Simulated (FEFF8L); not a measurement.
# Fe₂O₃: extended fine structure at the Fe K edge at several temperatures

Fe₂O₃ in the monoclinic space group C2/c; a = 8.723 Å, b = 5.036 Å, c = 5.428 Å and β = 122.4°. The EXAFS of the Fe atoms was computed with FEFF from the structure: scattering paths within 5 Å, amplitude factor 1. Left: the oscillations, weighted by k². Right: the size of their Fourier transform over k from 3 to 14.5 1/Å. The nearest neighbours are three O at 1.93 to 1.98 Å, three O at 2.10 to 2.13 Å, four Fe at 2.90 to 2.97 Å, three Fe at 3.36 Å and three O at 3.37 to 3.40 Å.

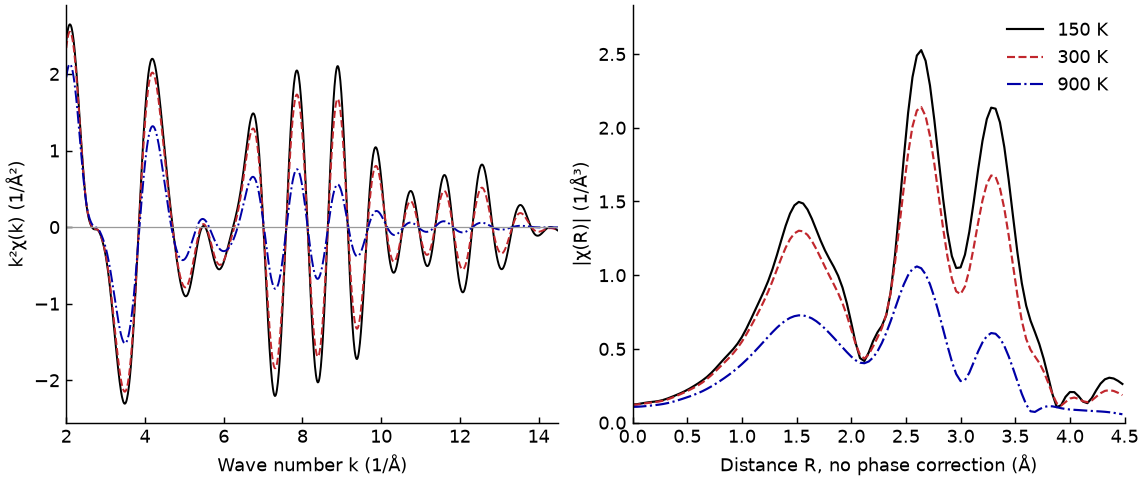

From 150 to 900 K the oscillations between 8 and 12 1/Å shrink to 27 % of their size, and the transform's peak at 2.63 Å, the highest at 150 K, to 42 %. The thermal motion of the atoms smears the distances, which damps the signal more the larger k is. Its size comes from a correlated Debye model with an assumed Debye temperature of 580 K, not from measured or computed vibrations. One Debye temperature serves for all pairs, so stiff bonds are damped too much and soft ones too little. The atoms keep the same mean places at all temperatures: expansion and changes of structure are left out.

Run times and hardware (FEFF8L, Fe2O3, core hole full), all on 1 thread of Arm Neoverse N1, shared host:

| run | runs | wall time |
| --- | --- | --- |
| EXAFS paths | 1 | 42 s |
| EXAFS from stored paths | 2 | 0.37 to 0.38 s each |

Each time is that of one step. Some steps read the files of earlier runs, which need not all be listed here.
